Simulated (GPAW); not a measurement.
# Bands of C₆H₁₂N₃P along high-symmetry lines

C₆H₁₂N₃P in the trigonal space group R3m, with a = 9.618 Å and c = 7.005 Å. The bands below were taken from an LDA calculation by GPAW (a plane-wave cutoff of 500 eV and 4 × 4 × 4 k-points). Dots are the computed points. Zero is the top of the valence band.

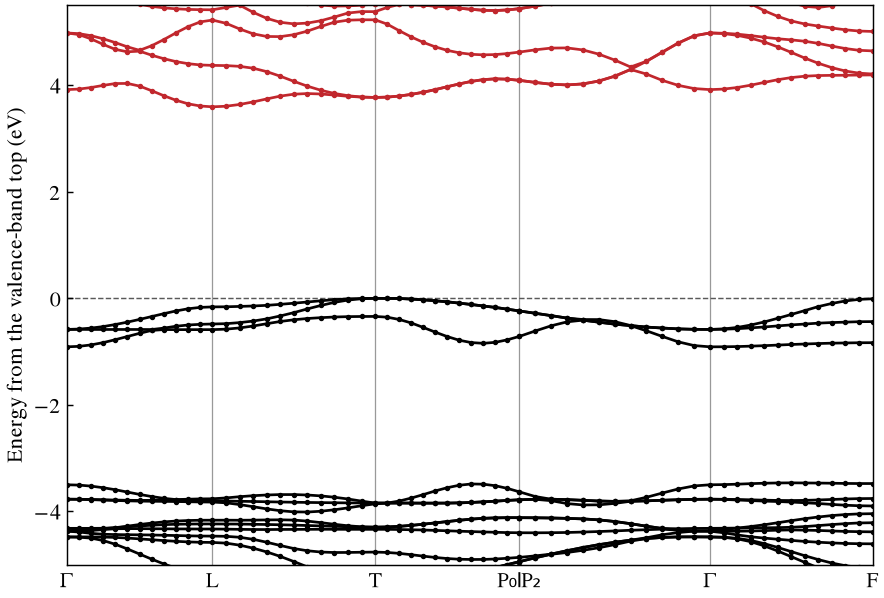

**Where on the path does the valence band peak?** At T.

**Where is the bottom of the conduction band?** At L.

**Is the gap on this path direct, and how large is it?** Indirect, 3.60 eV; the smallest vertical gap is 3.76 eV.

LDA as a rule gives too small a gap, so the measured one is probably larger.

Cost of the run (GPAW, SCF and bands, LDA, PH12C6N3, 22 atoms, k-mesh 4×4×4, cutoff 500 eV, dense mesh 6×6×6): 5.8 min of wall time on 2 MPI ranks of Arm Neoverse V2, shared host.
